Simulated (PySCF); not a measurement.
## Converge calculation, with input and output: Ir

System: Ir (Fm-3m, 1 atom in the cell).
Method: Kohn-Sham DFT of a periodic cell in Gaussian orbitals, PBE, DZVP-MOLOPT-SR/GTH-PBE, no spin polarisation (PySCF 2.14.0).

The structure derives from an entry of the Crystallography Open Database. It belongs to a series of runs on one base structure; here: smearing width = 0.2.

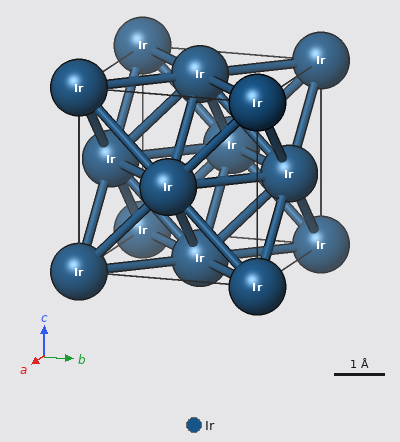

*The structure (ball-and-stick view of the cell 4 times as large as that of the calculation, set on its symmetry axes, seen slightly off an axis).*

Near neighbours in the crystal (not all of them lie inside the picture): Ir has 12 Ir at 2.71 Å.

**Input**
```python
import json
import numpy as np
from pyscf.pbc import gto, scf, dft, df

cell = gto.Cell()
cell.a = '''
  0.0000000000    1.9156000000    1.9156000000
  1.9156000000    0.0000000000    1.9156000000
  1.9156000000    1.9156000000    0.0000000000'''
cell.atom = '''
Ir   0.0000000000    0.0000000000    0.0000000000'''
cell.unit = 'A'
cell.basis = 'DZVP-MOLOPT-SR-GTH-q17'
cell.pseudo = 'GTH-PBE-q17'
cell.ke_cutoff = 101  # hartree
cell.exp_to_discard = 0.02
cell.precision = 1e-08
cell.space_group_symmetry = True
cell.symmorphic = False
cell.max_memory = 2940  # MB
cell.verbose = 4
cell.build()

res = {}
kpts = cell.make_kpts([6, 6, 6], space_group_symmetry=True, time_reversal_symmetry=True)
cell.space_group_symmetry = False  # the mesh holds the operations; no search on the supercells of the integral code
mf = dft.KRKS(cell, kpts, xc='pbe')
mf = mf.multigrid_numint()
mf = mf.smearing(sigma=0.00734986, method='gaussian')  # hartree
mf.conv_tol = 1e-07
mf.max_cycle = 60

mf.kernel()
res.update(converged=bool(mf.converged), e_tot=mf.e_tot, nelec=cell.nelectron, nao=cell.nao, mesh=list(map(int, cell.mesh)), a=cell.lattice_vectors().tolist(), coords=cell.atom_coords().tolist(),
           mo_energy=[np.real(x).tolist() for x in mf.mo_energy], mo_occ=[np.real(x).tolist() for x in mf.mo_occ])
res.update(e_free=mf.e_free, e_zero=mf.e_zero)
res.update(kpts=kpts.kpts_scaled_ibz.tolist(), weights=kpts.weights_ibz.tolist())
res['parts'] = {k: float(np.real(v)) for k, v in mf.scf_summary.items() if np.isscalar(v)}
json.dump(res, open('results.json', 'w'))
if not mf.converged:
    raise SystemExit('SCF not converged')

print('levels (eV)')
for i, kp in enumerate(res['kpts'][:40]):
    print('k %7.4f %7.4f %7.4f  ' % tuple(kp), ' '.join('%.3f' % (x * 27.211386) for x in res['mo_energy'][i][:14]))

mf = mf.to_khf()  # unfold to the whole mesh
kpts = mf.kpts
# Mulliken populations
dm, s = np.asarray(mf.make_rdm1()), np.asarray(mf.get_ovlp())
sites = cell.aoslice_by_atom()[:, 2:]
tot = np.einsum('kij,kji->i', dm, s).real / len(kpts)
res['mulliken'] = [cell.atom_charge(i) - tot[a0:a1].sum() for i, (a0, a1) in enumerate(sites)]
print('Mulliken charges', np.round(res['mulliken'], 5))
res['meta_lowdin'] = mf.mulliken_meta()[1].tolist()
res['done'] = True
json.dump(res, open('results.json', 'w'))
```

Run as:
```bash
OMP_NUM_THREADS=2 python -u run.py > log
```

**What the program printed**
```
UserWarning: Electron number 17 and spin 0 are not consistent in cell

  warnings.warn('Electron number %d and spin %d are not consistent '
Discarded 0 diffused primitive functions, 0 contracted functions

PySCF version 2.14.0

[INPUT] verbose = 4
[INPUT] num. atoms = 1
[INPUT] num. electrons = 17
[INPUT] charge = 0
[INPUT] spin (= nelec alpha-beta = 2S) = 0
[INPUT] symmetry False subgroup None
[INPUT] Mole.unit = A
[INPUT] Symbol           X                Y                Z      unit          X                Y                Z       unit  Magmom
[INPUT]  1 Ir     0.000000000000   0.000000000000   0.000000000000 AA    0.000000000000   0.000000000000   0.000000000000 Bohr   0.0

nuclear repulsion = -91.5082882225637
number of shells = 4
number of NR pGTOs = 96
number of NR cGTOs = 26
basis = DZVP-MOLOPT-SR-GTH-q17
ecp = {}
lattice vectors  a1 [0.000000000, 3.619959364, 3.619959364]
                 a2 [3.619959364, 0.000000000, 3.619959364]
                 a3 [3.619959364, 3.619959364, 0.000000000]
dimension = 3
low_dim_ft_type = None
Cell volume = 94.8727
exp_to_discard = 0.02
rcut = 29.696669295988645 (nimgs = [8 8 8])
precision = 1e-08
pseudo = GTH-PBE-q17
ke_cutoff = 101
    = [25 25 25] mesh (15625 PWs)
[Cell] Point group symbol:  m-3m
time reversal: False
k-points in IBZ                         weights
  0:  0.000000,  0.000000,  0.000000    1/216
  1:  0.500000,  0.500000,  0.000000    3/216
  2:  0.500000,  0.500000,  0.500000    4/216
  3:  0.666667,  0.666667,  0.000000    6/216
  4:  0.666667,  0.666667,  0.333333    12/216
  5:  0.666667,  0.666667,  0.666667    8/216
  6:  0.833333,  0.500000,  0.333333    12/216
  7:  0.833333,  0.500000,  0.500000    24/216
  8:  0.833333,  0.666667,  0.333333    24/216
  9:  0.833333,  0.666667,  0.500000    24/216
 10:  0.833333,  0.833333, -0.000000    6/216
 11:  0.833333,  0.833333,  0.166667    24/216
 12:  0.833333,  0.833333,  0.333333    24/216
 13:  0.833333,  0.833333,  0.500000    24/216
 14:  0.833333,  0.833333,  0.666667    12/216
 15:  0.833333,  0.833333,  0.833333    8/216

******** <class 'pyscf.pbc.scf.smearing.SmearingKsymAdaptedKRKS'> ********
method = SmearingKsymAdaptedKRKS
initial guess = minao
damping factor = 0
level_shift factor = 0
DIIS = <class 'pyscf.scf.diis.CDIIS'>
diis_start_cycle = 1
diis_space = 8
diis_damp = 0
SCF conv_tol = 1e-07
SCF conv_tol_grad = None
SCF max_cycles = 60
direct_scf = True
direct_scf_tol = 1e-13

******** PBC SCF flags ********
N kpts (BZ) = 216
N kpts (IBZ) = 16
Exchange divergence treatment (exxdiv) = ewald
    madelung (= occupied orbital energy shift) = 0.10554589183686733
    Total energy shift due to Ewald probe charge = -1/2 * Nelec*madelung = -0.897140080613
DF object = <pyscf.pbc.df.fft.FFTDF object>
XC functionals = pbe
small_rho_cutoff = 0
Uniform grid, mesh = [25 25 25]
Set gradient conv threshold to 0.000316228
nelec by numeric integration = 17.000000000000032
init E= -105.335737361808
    sigma = 0.00734986  Optimized mu = 1.06241851006  entropy = 0.103240759167
nelec by numeric integration = 17.0
    Total E(T) = -105.362965081749  Free energy = -105.363723886875  E0 = -105.363344484312
cycle= 1 E= -105.362965081749  delta_E= -0.0272  |g|= 1.88  |ddm|=   20
    sigma = 0.00734986  Optimized mu = 0.865162320244  entropy = 0.151268697829
nelec by numeric integration = 17.0
    Total E(T) = -105.358065787365  Free energy = -105.359177591116  E0 = -105.35862168924
cycle= 2 E= -105.358065787365  delta_E= 0.0049  |g|= 1.85  |ddm|= 23.3
    sigma = 0.00734986  Optimized mu = 0.955417479542  entropy = 0.120963369701
nelec by numeric integration = 16.999999999999993
    Total E(T) = -105.473569615543  Free energy = -105.474458679375  E0 = -105.474014147459
cycle= 3 E= -105.473569615543  delta_E= -0.116  |g|= 0.0216  |ddm|= 10.2
    sigma = 0.00734986  Optimized mu = 0.953851742117  entropy = 0.121282559904
nelec by numeric integration = 16.999999999999993
    Total E(T) = -105.473577598813  Free energy = -105.474469008649  E0 = -105.474023303731
cycle= 4 E= -105.473577598813  delta_E= -7.98e-06  |g|= 0.00329  |ddm|= 0.129
    sigma = 0.00734986  Optimized mu = 0.953641657568  entropy = 0.121383580736
nelec by numeric integration = 16.999999999999993
    Total E(T) = -105.473577236782  Free energy = -105.474469389107  E0 = -105.474023312945
cycle= 5 E= -105.473577236782  delta_E= 3.62e-07  |g|= 1.4e-05  |ddm|= 0.0207
    sigma = 0.00734986  Optimized mu = 0.953641369951  entropy = 0.121385154975
nelec by numeric integration = 16.999999999999996
    Total E(T) = -105.47357722522  Free energy = -105.474469389115  E0 = -105.474023307167
cycle= 6 E= -105.47357722522  delta_E= 1.16e-08  |g|= 7.56e-07  |ddm|= 0.000103
    sigma = 0.00734986  Optimized mu = 0.953641436943  entropy = 0.121385040753
```

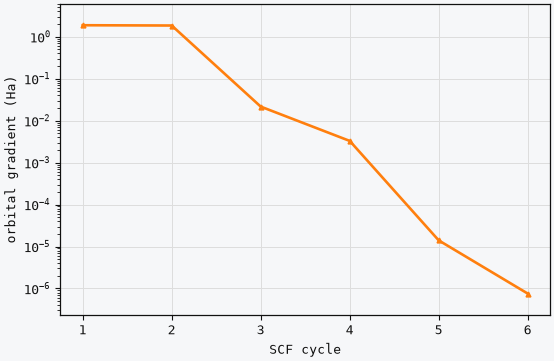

*Convergence of the self-consistent field: orbital gradient against the SCF cycle.*

The residual falls at every step.

```
nelec by numeric integration = 17.0
    Total E(T) = -105.473577226059  Free energy = -105.474469389115  E0 = -105.474023307587
Extra cycle  E= -105.473577226059  delta_E= -8.4e-10  |g|= 7.04e-07  |ddm|= 9.75e-06
converged SCF energy = -105.473577226059
levels (eV)
k  0.0000  0.0000  0.0000   -66.446 -24.281 -24.281 -24.281 15.108 22.401 22.401 22.401 25.132 25.132 41.176 47.349 47.349 47.349
k  0.5000  0.5000  0.0000   -66.356 -25.026 -24.575 -24.575 18.286 18.875 27.213 27.842 27.842 28.110 36.940 39.019 39.019 50.057
k  0.5000  0.5000  0.5000   -66.379 -25.070 -24.393 -24.393 18.113 22.291 22.291 25.527 27.254 27.254 33.681 41.903 46.570 46.570
k  0.6667  0.6667  0.0000   -66.379 -24.849 -24.502 -24.502 18.710 19.575 24.086 25.807 25.807 26.622 42.891 42.891 44.302 50.493
k  0.6667  0.6667  0.3333   -66.362 -24.817 -24.814 -24.476 19.765 20.904 22.370 24.691 26.334 31.329 36.337 37.322 45.721 48.672
k  0.6667  0.6667  0.6667   -66.396 -24.878 -24.365 -24.365 17.999 22.617 22.617 22.715 26.092 26.092 38.079 43.253 50.268 50.268
k  0.8333  0.5000  0.3333   -66.356 -24.915 -24.690 -24.580 19.395 20.000 23.177 25.309 27.846 33.159 35.027 37.206 39.745 54.509
k  0.8333  0.5000  0.5000   -66.362 -24.947 -24.623 -24.530 18.957 19.678 23.898 25.638 27.523 30.210 35.749 40.309 41.734 50.466
k  0.8333  0.6667  0.3333   -66.362 -24.897 -24.702 -24.507 20.402 20.441 21.933 24.398 26.973 32.991 33.188 40.353 41.729 50.146
k  0.8333  0.6667  0.5000   -66.373 -24.872 -24.607 -24.462 19.928 20.453 21.606 25.047 25.802 29.295 38.221 40.562 43.986 51.923
k  0.8333  0.8333 -0.0000   -66.424 -24.477 -24.355 -24.355 16.678 21.288 23.317 23.317 23.881 25.589 44.371 48.076 48.076 49.068
k  0.8333  0.8333  0.1667   -66.396 -24.767 -24.422 -24.420 18.476 20.839 22.437 23.707 25.652 26.508 40.622 45.915 47.165 49.358
k  0.8333  0.8333  0.3333   -66.373 -24.991 -24.511 -24.439 18.988 21.463 22.911 23.232 27.332 29.503 33.952 42.908 45.626 46.540
k  0.8333  0.8333  0.5000   -66.379 -24.930 -24.536 -24.393 19.133 21.752 22.430 23.189 25.766 29.020 36.192 42.886 45.194 49.872
k  0.8333  0.8333  0.6667   -66.407 -24.674 -24.440 -24.328 17.897 21.258 22.704 23.616 23.966 26.551 42.067 44.617 48.385 49.035
k  0.8333  0.8333  0.8333   -66.429 -24.484 -24.309 -24.309 16.269 21.890 22.794 22.794 24.957 24.957 43.409 44.150 50.149 50.149
Mulliken charges [-0.]
 ** Mulliken pop on meta-lowdin orthogonal AOs **
 ** Mulliken pop  **
pop of  0 Ir 5s           1.99716
pop of  0 Ir 6s           1.00508
pop of  0 Ir 7s           0.01309
pop of  0 Ir 5px          1.99996
pop of  0 Ir 5py          1.99996
pop of  0 Ir 5pz          1.99996
pop of  0 Ir 6px          0.03758
pop of  0 Ir 6py          0.03758
pop of  0 Ir 6pz          0.03758
pop of  0 Ir 5dxy         1.51011
pop of  0 Ir 5dyz         1.51011
pop of  0 Ir 5dz^2        1.63942
pop of  0 Ir 5dxz         1.51011
pop of  0 Ir 5dx2-y2      1.63942
pop of  0 Ir 6dxy         0.00825
pop of  0 Ir 6dyz         0.00825
pop of  0 Ir 6dz^2        0.00910
pop of  0 Ir 6dxz         0.00825
pop of  0 Ir 6dx2-y2      0.00910
pop of  0 Ir 5f-3         0.00247
pop of  0 Ir 5f-2         0.00490
pop of  0 Ir 5f-1         0.00253
pop of  0 Ir 5f+0         0.00239
pop of  0 Ir 5f+1         0.00253
pop of  0 Ir 5f+2         0.00262
pop of  0 Ir 5f+3         0.00247
 ** Mulliken atomic charges  **
charge of    0Ir =     -0.00000
```

**Key numbers**

```tsv
quantity	value
outcome	converged
space group (tolerance 0.01 Å)	Fm-3m (225)
electrons treated	17
free energy	−2870.1065 eV
total energy	−2870.0822 eV
Fermi energy of the self-consistent step	25.950 eV
gap on the k-point mesh	none (metallic)
hardware	2 threads of Intel Xeon @ 2.50GHz (Skylake/Cascade Lake), 32 GiB of memory available, shared host
wall time	5.2 min (CPU time 8.7 min)
peak memory	3.9 GiB
```

**Notes**

Spin–orbit coupling is left out, which matters for Ir.
